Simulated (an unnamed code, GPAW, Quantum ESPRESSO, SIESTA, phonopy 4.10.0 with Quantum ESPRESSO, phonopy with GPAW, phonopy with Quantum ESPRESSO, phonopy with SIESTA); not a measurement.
# BiClO (P4/nmm): frozen phonons in the unit cell

Wanted: relaxed cell and Γ modes of BiClO (P4/nmm), from more than one program.

Calculated with Quantum ESPRESSO 7.5; DFT LDA, scalar-relativistic, plane waves, JTH PAW pseudopotentials (first level).

### Step 1. The starting structure

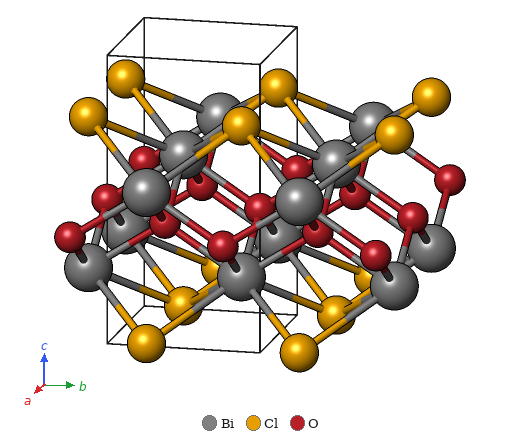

Start, viewed slightly off an axis; bismuth grey, chlorine orange, oxygen red. 2×2×1 cells are drawn. Some periodic images of atoms are drawn too.

### Step 2. A probe with smearing

A cheap run with smearing and empty bands tells whether the crystal has a gap, which sets the smearing width and the k meshes later on.

This step: DFT LDA, scalar-relativistic, plane waves, PAW; PAW set soft_1 (unnamed code).

input.yaml reads:

```yaml
crystal:
  lattice:
    - [3.88551, 0.0, 0.0]
    - [0.0, 3.88551, 0.0]
    - [0.0, 0.0, 7.3489]
  atoms:
    - { symbol: Bi, position: [0.5, 0.0, 0.32904] }
    - { symbol: Bi, position: [0.0, 0.5, 0.67096] }
    - { symbol: Cl, position: [0.0, 0.5, 0.1472] }
    - { symbol: Cl, position: [0.5, 0.0, 0.8528] }
    - { symbol: O, position: [0.0, 0.0, 0.5] }
    - { symbol: O, position: [0.5, 0.5, 0.5] }
kpoints:
  mp_grid: { grid: [6, 6, 4] }
hamiltonian:
  xc: lda
  pseudopotentials: { kind: paw, paw: { folder: soft_1 }, xc_functional: pbe }
scf:
  occupations: { method: gaussian, width: 0.1 }
output:
  forces: true
  stress: true
  eigenvalues: true
```

Command:

```
dft run input.yaml --threads 4 --pin off --max-ram 9216MiB --backend cpu --events-out ev --progress --plain --runs-dir out
```

Numbers of over 12 decimals in the logs are rounded to 6 here.

Log:

```text
Engine: dft, x86_64-unknown-linux-gnu
Pseudopotentials: kind: paw
Pseudopotential: Bi, paw, valence charge 15, recommended cutoff 420 eV (normal), soft_1/Bi.paw
Pseudopotential: Cl, paw, valence charge 7, recommended cutoff 420 eV (normal), soft_1/Cl.paw
Pseudopotential: O, paw, valence charge 6, recommended cutoff 420 eV (normal), soft_1/O.paw
Functional definition: SPW92
  exchange = slater_x
  correlation = pw_c
Crystal: 6 atoms, lattice volume = 110.948 Å³
Basis set: ecut = 420 eV, 2177 PW (Γ)
Bands: 34, of which v1, the nominal top of the filled ones, is band 28 counted from 1 (27 counted from 0)
Symmetry: 16 space group operations
Space group: P4/nmm (ITA 129), of the structure as read, at distance tolerance 4.8e-5 Å
k-points: 30 of 144
Non-local potential: Bi, projectors of the file, l = 0: 2, l = 1: 2, l = 2: 2, l = 3: 1
Non-local potential: Cl, projectors of the file, l = 0: 2, l = 1: 2, l = 2: 1
[...]
--- Forces (eV/Å), atoms counted from 1 ---
  atom   1  Bi     0.00000000     0.00000000     0.11220490
  atom   2  Bi     0.00000000     0.00000000    -0.11220490
  atom   3  Cl     0.00000000     0.00000000     0.11898534
  atom   4  Cl     0.00000000     0.00000000    -0.11898534
  atom   5  O      0.00000000     0.00000000     0.00000000
  atom   6  O      0.00000000     0.00000000     0.00000000
  max |Σ_I F_I| component: 1.39e-17 eV/Å
--- Stress (GPa, compression-positive) ---
       -3.305578       0.000000       0.000000
        0.000000      -3.305578       0.000000
        0.000000       0.000000      -2.809519
  P = ⅓ Tr σ = -3.1402 GPa (-31.402 kbar)
--- Band table (eV; the first three rows and the last of 30) ---
  k-point 0: bands = [... 24 lower, 6.5630, 6.5630, 6.6231, 6.8100, 10.6052, 11.2839, 12.8346, 12.8346]
  k-point 1: bands = [... 24 lower, 6.7191, 6.7191, 6.8699, 7.0613, 10.3414, 10.8847, 12.8397, 12.8397]
  k-point 2: bands = [... 24 lower, 6.8495, 6.8495, 7.2029, 7.2451, 10.1036, 10.4452, 12.8457, 12.8457]
  k-point 29: bands = [... 24 lower, 6.2153, 6.2153, 6.9368, 6.9368, 12.0410, 12.0410, 13.5588, 13.5588]
[key lines of the parts left out:]
SCF converged after 7 iterations
Free energy (F): -27377.149969 eV
Fermi energy:    8.827849 eV
```

The job ended after 2.4 s (4 threads of Intel Xeon at 2.70GHz, shared host; peak memory 0.45 GiB; 5.8 s of CPU time).

Numbers from this step:

| Item | Value |
| --- | --- |
| pressure | -3.140 GPa |
| gap on the k-mesh | 2.557 eV |
| volume per atom | 18.49 Å³ |

A gap of 2.6 eV opens on this mesh, so the crystal is taken as an insulator; the start stands at -3.1 GPa.

### Step 3. Relaxing the cell, Quantum ESPRESSO LDA

A level has its own equilibrium cell, which is sought here; levels that aren't relaxed below take the first one's cell. Plane waves with JTH PAW potentials: the basis doesn't move with the atoms and converges with the cutoff.

This step: DFT LDA, scalar-relativistic, plane waves, JTH PAW pseudopotentials (Quantum ESPRESSO 7.5).

relax.py reads:

```python
import os
import numpy as np
from ase.io import read, write
from ase.calculators.espresso import Espresso, EspressoProfile
from ase.constraints import FixSymmetry
from ase.optimize import BFGS
from ase.filters import FrechetCellFilter

def calculator(label):
    return Espresso(profile=EspressoProfile(command='mpirun -n 4 pw.x -nk 4', pseudo_dir=os.path.abspath('pseudo')), directory=label,
                    pseudopotentials={'Bi': 'Bi.upf', 'Cl': 'Cl.upf', 'O': 'O.upf'}, kpts=(6, 6, 4),
                    input_data=dict(ecutwfc=68.0, ecutrho=340.0, occupations='smearing', smearing='gaussian', degauss=0.002, conv_thr=1e-10,
                                    mixing_beta=0.7, electron_maxstep=200, tprnfor=True, tstress=True, disk_io='none'))

atoms = read('POSCAR')
atoms.set_constraint(FixSymmetry(atoms, symprec=1e-3))
atoms.calc = calculator('relax')
opt = BFGS(FrechetCellFilter(atoms), trajectory='relax.traj')
if not opt.run(fmax=0.002, steps=80):
    raise RuntimeError('relaxation not converged')
print('cell', atoms.cell.cellpar().round(4), 'volume per atom', round(atoms.get_volume() / len(atoms), 4))
```

POSCAR reads:

```
Bi Cl O 
 1.0000000000000000
     3.8855100000000000    0.0000000000000000    0.0000000000000000
     0.0000000000000000    3.8855100000000000    0.0000000000000000
     0.0000000000000000    0.0000000000000000    7.3489000000000004
 Bi  Cl  O  
   2   2   2
Direct
  0.5000000000000000  0.0000000000000000  0.3290400000000001
  0.0000000000000000  0.5000000000000000  0.6709600000000000
  0.0000000000000000  0.5000000000000000  0.1472000000000000
  0.5000000000000000  0.0000000000000000  0.8528000000000000
  0.0000000000000000  0.0000000000000000  0.5000000000000000
  0.5000000000000000  0.5000000000000000  0.5000000000000000
```

Command:

```
python relax.py
```

Log:

```text
[banners, grids, parts of the stress and lines that vanish by symmetry left out]
[clock times left out]
Step          Energy          fmax
BFGS:    0   -27241.429177        0.417419
BFGS:    1   -27241.436174        0.375186
BFGS:    2   -27241.460331        0.320673
BFGS:    3   -27241.463000        0.278043
[...]
BFGS:   14   -27241.473489        0.013813
BFGS:   15   -27241.473549        0.001540
cell [ 3.8467  3.8467  7.1585 90.     90.     90.    ] volume per atom 17.6538
```

Step by step:

| step | energy less that of the first step (eV) | largest force (eV/Å) | volume (Å³) |
| --- | --- | --- | --- |
| 1 | 0.0000 | 0.1395 | 110.95 |
| 2 | -0.0070 | 0.1124 | 110.63 |
| 3 | -0.0312 | 0.3229 | 108.34 |
| 4 | -0.0338 | 0.2802 | 108.08 |
| 5 | -0.0392 | 0.0851 | 107.23 |
| 6 | -0.0395 | 0.0812 | 107.23 |
| 7 | -0.0416 | 0.0775 | 106.93 |
| 8 | -0.0423 | 0.0537 | 106.67 |
| 9 | -0.0424 | 0.0223 | 106.42 |
| 10 | -0.0425 | 0.0211 | 106.34 |
| 11 | -0.0427 | 0.0369 | 106.21 |
| 12 | -0.0430 | 0.0613 | 106.06 |
| 13 | -0.0436 | 0.0709 | 105.85 |
| 14 | -0.0441 | 0.0485 | 105.80 |
| 15 | -0.0443 | 0.0142 | 105.88 |
| 16 | -0.0444 | 0.0010 | 105.92 |

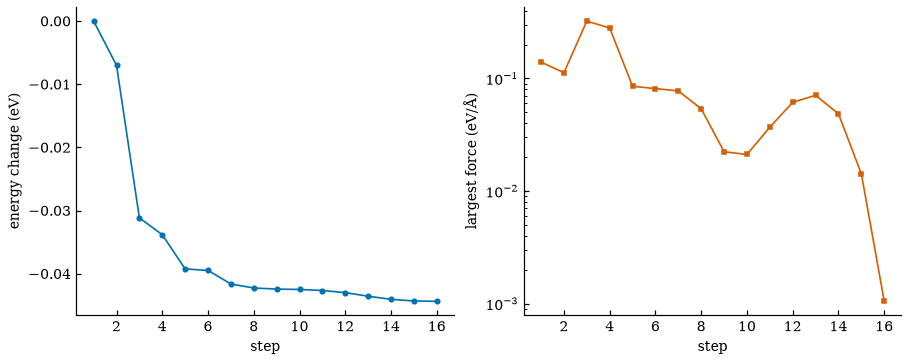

Energy and largest force along the relaxation.

| conventional cell, symmetrised | before | after | change |
| --- | --- | --- | --- |
| a (Å) | 3.886 | 3.847 | -1.0 % |
| b (Å) | 3.886 | 3.847 | -1.0 % |
| c (Å) | 7.349 | 7.159 | -2.6 % |
| volume (Å³/atom) | 18.49 | 17.65 | -4.5 % |

The atoms that moved most (Å, as changes of fractional coordinates times the final cell):

| atom | dx | dy | dz | length |
| --- | --- | --- | --- | --- |
| Bi1 | 0.000 | 0.000 | -0.027 | 0.027 |
| Bi2 | 0.000 | 0.000 | 0.027 | 0.027 |
| Cl4 | 0.000 | 0.000 | 0.018 | 0.018 |
| Cl3 | 0.000 | 0.000 | -0.018 | 0.018 |

Final coordinates:

```xyz
6
Lattice="3.8467 0.0000 0.0000 0.0000 3.8467 0.0000 0.0000 0.0000 7.1585" Properties=species:S:1:pos:R:3 pbc="T T T"
Bi    1.9233    0.0000    2.3285
Bi    0.0000    1.9233    4.8301
Cl    0.0000    1.9233    1.0353
Cl    1.9233    0.0000    6.1233
O     0.0000    0.0000    3.5793
O     1.9233    1.9233    3.5793
```

Numbers from this step:

- volume per atom: 17.65 Å³

The cutoff is raised for this step, since the stress converges more slowly than the forces and a low one would shrink the cell.

### Step 4. Forces on displaced atoms, Quantum ESPRESSO LDA (own cell)

At the zone centre all cells move alike, so single atoms of the unit cell are moved, by 0.02 Å along the few directions that symmetry leaves unlike.

forces.py reads:

```python
import os
import numpy as np
from ase.io import read, write
from ase.calculators.espresso import Espresso, EspressoProfile
from glob import glob

def calculator(label):
    return Espresso(profile=EspressoProfile(command='mpirun -n 4 pw.x -nk 4', pseudo_dir=os.path.abspath('pseudo')), directory=label,
                    pseudopotentials={'Bi': 'Bi.upf', 'Cl': 'Cl.upf', 'O': 'O.upf'}, kpts=(6, 6, 4),
                    input_data=dict(ecutwfc=50.0, ecutrho=250.0, occupations='smearing', smearing='gaussian', degauss=0.002, conv_thr=1e-10,
                                    mixing_beta=0.7, electron_maxstep=200, tprnfor=True, tstress=False, disk_io='none'))

forces = []
for name in sorted(glob('POSCAR-*')):
    atoms = read(name, format='vasp')
    atoms.calc = calculator(name.replace('POSCAR', 'disp'))
    forces.append(atoms.get_forces())
    print(name, 'energy', round(atoms.get_potential_energy(), 6), 'eV  largest force', round(float(abs(forces[-1]).max()), 5), 'eV/A', flush=True)
np.save('forces.npy', np.array(forces))
```

POSCAR reads:

```
Bi Cl O 
 1.0000000000000000
     3.8466543999999998    0.0000000000000000    0.0000000000000000
     0.0000000000000000    3.8466543999999998    0.0000000000000000
     0.0000000000000000    0.0000000000000000    7.1585213999999970
 Bi  Cl  O  
   2   2   2
Direct
  0.5000000000000000  0.0000000000000000  0.3252703000000000
  0.0000000000000000  0.5000000000000000  0.6747297000000000
  0.0000000000000000  0.5000000000000000  0.1446194000000000
  0.5000000000000000  0.0000000000000000  0.8553805999999999
  0.0000000000000000  0.0000000000000000  0.4999999999999999
  0.5000000000000000  0.5000000000000000  0.4999999999999999
```

displace.py reads:

```python
import phonopy
from phonopy.interface.calculator import read_crystal_structure, write_supercells_with_displacements

cell, info = read_crystal_structure('POSCAR', interface_mode='vasp')
ph = phonopy.Phonopy(cell, supercell_matrix=[1, 1, 1], primitive_matrix='P')
ph.generate_displacements(distance=0.02)
write_supercells_with_displacements('vasp', ph.supercell, ph.supercells_with_displacements)
ph.save('phonopy_disp.yaml')
print(len(ph.supercells_with_displacements), 'displaced supercells of', len(ph.supercell), 'atoms')
```

Command:

```
python displace.py
python forces.py
```

Log:

```text
POSCAR-001 energy -27241.375817 eV  largest force 0.26382 eV/A
POSCAR-002 energy -27241.375908 eV  largest force 0.2551 eV/A
POSCAR-003 energy -27241.377622 eV  largest force 0.06575 eV/A
POSCAR-004 energy -27241.377649 eV  largest force 0.06448 eV/A
POSCAR-005 energy -27241.376252 eV  largest force 0.19324 eV/A
POSCAR-006 energy -27241.376219 eV  largest force 0.19509 eV/A
```

The largest force components lie between 0.064 and 0.26 eV/Å. The forces are taken at 50 Ry, well under the cutoff of the relaxation, so they carry a larger basis error.

### Step 5. Force constants by phonopy, Quantum ESPRESSO LDA (own cell)

Forces over shifts give the constants, symmetry fills in the rest, and the drift of the forces is removed so that the acoustic modes vanish at Γ.

phonons.py reads:

```python
import numpy as np
import phonopy

ph = phonopy.load('phonopy_disp.yaml', produce_fc=False, is_nac=False)
f = np.load('forces.npy')
ph.forces = f - f.mean(axis=1, keepdims=True)
ph.produce_force_constants()
ph.symmetrize_force_constants()
ph.run_qpoints([[0, 0, 0]])
print('THz', np.round(ph.qpoints.frequencies[0], 3))
ph.set_irreps([0, 0, 0], degeneracy_tolerance=0.05)
ph.show_irreps()
```

Command:

```
python phonons.py
```

Log:

```text
THz [-0.    -0.     0.     2.279  2.279  3.064  3.064  4.013  4.519  4.73
  4.73   5.952  9.029  9.029 12.086 13.511 13.511 14.287]

-------------------------------
  Irreducible representations
-------------------------------
q-point: [0. 0. 0.]
Point group: 4/mmm
Point group at q-point: 4/mmm

Original rotation matrices:

     1         2         3         4         5         6
 --------  --------  --------  --------  --------  --------
  1  0  0   0 -1  0  -1  0  0   0  1  0   1  0  0   0 -1  0
  0  1  0   1  0  0   0 -1  0  -1  0  0   0 -1  0  -1  0  0
  0  0  1   0  0  1   0  0  1   0  0  1   0  0 -1   0  0 -1

     7         8         9        10        11        12
 --------  --------  --------  --------  --------  --------
 -1  0  0   0  1  0  -1  0  0   0  1  0   1  0  0   0 -1  0
  0  1  0   1  0  0   0 -1  0  -1  0  0   0  1  0   1  0  0
  0  0 -1   0  0 -1   0  0 -1   0  0 -1   0  0 -1   0  0 -1

    13        14        15        16
 --------  --------  --------  --------
 -1  0  0   0  1  0   1  0  0   0 -1  0
  0  1  0   1  0  0   0 -1  0  -1  0  0
  0  0  1   0  0  1   0  0  1   0  0  1

Transformation matrix:

 1.000  0.000  0.000
 0.000  1.000  0.000
 0.000  0.000  1.000

Rotation matrices after transformation matrix:

     E        C4        C2        C4        C2'      C2''
 --------  --------  --------  --------  --------  --------
  1  0  0   0 -1  0  -1  0  0   0  1  0   1  0  0   0 -1  0
  0  1  0   1  0  0   0 -1  0  -1  0  0   0 -1  0  -1  0  0
  0  0  1   0  0  1   0  0  1   0  0  1   0  0 -1   0  0 -1

    C2'      C2''        i        S4        sgh       S4
 --------  --------  --------  --------  --------  --------
 -1  0  0   0  1  0  -1  0  0   0  1  0   1  0  0   0 -1  0
  0  1  0   1  0  0   0 -1  0  -1  0  0   0  1  0   1  0  0
  0  0 -1   0  0 -1   0  0 -1   0  0 -1   0  0 -1   0  0 -1

    sgv       sgd       sgv       sgd
 --------  --------  --------  --------
 -1  0  0   0  1  0   1  0  0   0 -1  0
  0  1  0   1  0  0   0 -1  0  -1  0  0
  0  0  1   0  0  1   0  0  1   0  0  1

Character table:

  1 (  -0.000): Not found. Try adjusting tolerance value in IRREPS.
    ( 3,   0.0) ( 1,   0.0) ( 1, 180.0) ( 1,   0.0) ( 1, 180.0) ( 1, 180.0)
    ( 1, 180.0) ( 1, 180.0) ( 3, 180.0) ( 1, 180.0) ( 1,   0.0) ( 1, 180.0)
    ( 1,   0.0) ( 1,   0.0) ( 1,   0.0) ( 1,   0.0)

  4 (   2.279): Eg
    ( 2,   0.0) ( 0,   0.0) ( 2, 180.0) ( 0,   0.0) ( 0,   0.0) ( 0,   0.0)
    ( 0,   0.0) ( 0,   0.0) ( 2,   0.0) ( 0,   0.0) ( 2, 180.0) ( 0,   0.0)
    ( 0,   0.0) ( 0,   0.0) ( 0,   0.0) ( 0,   0.0)

  6 (   3.064): Eu
    ( 2,   0.0) ( 0,   0.0) ( 2, 180.0) ( 0,   0.0) ( 0,   0.0) ( 0,   0.0)
    ( 0,   0.0) ( 0,   0.0) ( 2, 180.0) ( 0,   0.0) ( 2,   0.0) ( 0,   0.0)
    ( 0,   0.0) ( 0,   0.0) ( 0,   0.0) ( 0,   0.0)

  8 (   4.013): A2u
    ( 1,   0.0) ( 1,   0.0) ( 1,   0.0) ( 1,   0.0) ( 1, 180.0) ( 1, 180.0)
    ( 1, 180.0) ( 1, 180.0) ( 1, 180.0) ( 1, 180.0) ( 1, 180.0) ( 1, 180.0)
    ( 1,   0.0) ( 1,   0.0) ( 1,   0.0) ( 1,   0.0)

  9 (   4.519): A1g
    ( 1,   0.0) ( 1,   0.0) ( 1,   0.0) ( 1,   0.0) ( 1,   0.0) ( 1,   0.0)
    ( 1,   0.0) ( 1,   0.0) ( 1,   0.0) ( 1,   0.0) ( 1,   0.0) ( 1,   0.0)
    ( 1,   0.0) ( 1,   0.0) ( 1,   0.0) ( 1,   0.0)

 10 (   4.730): Eg
    ( 2,   0.0) ( 0,   0.0) ( 2, 180.0) ( 0,   0.0) ( 0,   0.0) ( 0,   0.0)
    ( 0,   0.0) ( 0,   0.0) ( 2,   0.0) ( 0,   0.0) ( 2, 180.0) ( 0,   0.0)
    ( 0,   0.0) ( 0,   0.0) ( 0,   0.0) ( 0,   0.0)

 12 (   5.952): A1g
    ( 1,   0.0) ( 1,   0.0) ( 1,   0.0) ( 1,   0.0) ( 1,   0.0) ( 1,   0.0)
    ( 1,   0.0) ( 1,   0.0) ( 1,   0.0) ( 1,   0.0) ( 1,   0.0) ( 1,   0.0)
    ( 1,   0.0) ( 1,   0.0) ( 1,   0.0) ( 1,   0.0)

 13 (   9.029): Eu
    ( 2,   0.0) ( 0,   0.0) ( 2, 180.0) ( 0,   0.0) ( 0,   0.0) ( 0,   0.0)
    ( 0,   0.0) ( 0,   0.0) ( 2, 180.0) ( 0,   0.0) ( 2,   0.0) ( 0,   0.0)
    ( 0,   0.0) ( 0,   0.0) ( 0,   0.0) ( 0,   0.0)

 15 (  12.086): B1g
    ( 1,   0.0) ( 1, 180.0) ( 1,   0.0) ( 1, 180.0) ( 1,   0.0) ( 1, 180.0)
    ( 1,   0.0) ( 1, 180.0) ( 1,   0.0) ( 1, 180.0) ( 1,   0.0) ( 1, 180.0)
    ( 1,   0.0) ( 1, 180.0) ( 1,   0.0) ( 1, 180.0)

 16 (  13.511): Eg
    ( 2,   0.0) ( 0,   0.0) ( 2, 180.0) ( 0,   0.0) ( 0,   0.0) ( 0,   0.0)
    ( 0,   0.0) ( 0,   0.0) ( 2,   0.0) ( 0,   0.0) ( 2, 180.0) ( 0,   0.0)
    ( 0,   0.0) ( 0,   0.0) ( 0,   0.0) ( 0,   0.0)

 18 (  14.287): A2u
    ( 1,   0.0) ( 1,   0.0) ( 1,   0.0) ( 1,   0.0) ( 1, 180.0) ( 1, 180.0)
    ( 1, 180.0) ( 1, 180.0) ( 1, 180.0) ( 1, 180.0) ( 1, 180.0) ( 1, 180.0)
    ( 1,   0.0) ( 1,   0.0) ( 1,   0.0) ( 1,   0.0)
```

Numbers from this step:

```yaml
highest_optical_zone_centre_mode_no_lo_to_term: 476.6 cm⁻¹
lowest_optical_zone_centre_mode: 76.02 cm⁻¹
```

No LO-TO term; unit eigenvectors of the mass-weighted matrix. The modes at Γ (shares of kinetic energy by element, %):

| mode | frequency (cm⁻¹) | Bi % | Cl % | O % |
| --- | --- | --- | --- | --- |
| 1 | 0.0 | 80 | 14 | 6 |
| 2 | 0.0 | 80 | 14 | 6 |
| 3 | 0.0 | 80 | 14 | 6 |
| 4 | 76.0 | 100 | 0 | 0 |
| 5 | 76.0 | 100 | 0 | 0 |
| 6 | 102.2 | 17 | 81 | 2 |
| 7 | 102.2 | 17 | 81 | 2 |
| 8 | 133.9 | 16 | 84 | 0 |
| 9 | 150.7 | 78 | 22 | 0 |
| 10 | 157.8 | 0 | 100 | 0 |
| 11 | 157.8 | 0 | 100 | 0 |
| 12 | 198.5 | 22 | 78 | 0 |
| 13 | 301.2 | 3 | 6 | 92 |
| 14 | 301.2 | 3 | 6 | 92 |
| 15 | 403.1 | 0 | 0 | 100 |
| 16 | 450.7 | 0 | 0 | 100 |
| 17 | 450.7 | 0 | 0 | 100 |
| 18 | 476.6 | 4 | 3 | 93 |

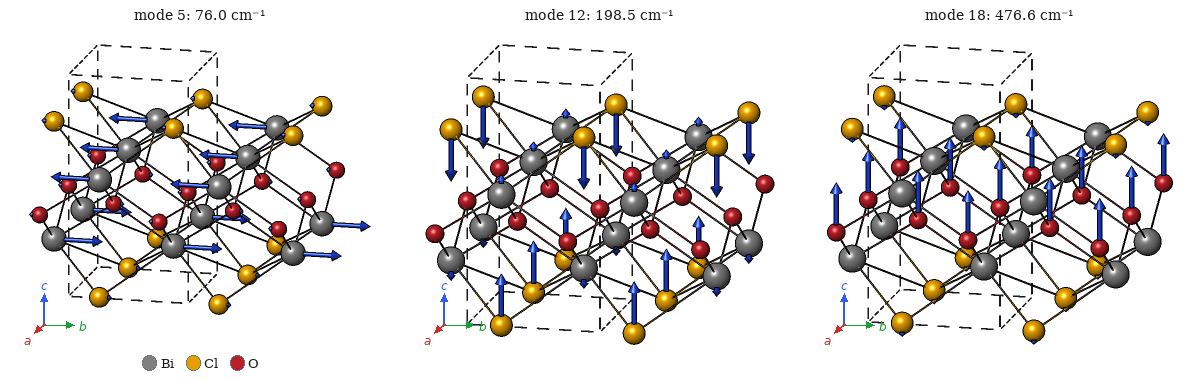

Displacement patterns of modes 5, 12 and 18 at Γ; arrows are exaggerated. 2×2×1 cells are drawn. Some periodic images of atoms are drawn too.

The lowest optical mode at Γ lies at 76 cm⁻¹.

[end of part 1 of 3]

[Host names and launcher messages were left out of these logs when they were recorded.]

[Logs are printed without paths, hosts, clocks, repeated set-up lines and the standing remarks that a program may print on its own settings, such as how far it seeks lower states.]

[Hosts, paths, dates, database ids (printed as entryN), source tags and the programs' standing remarks are cut or masked in the printed files.]
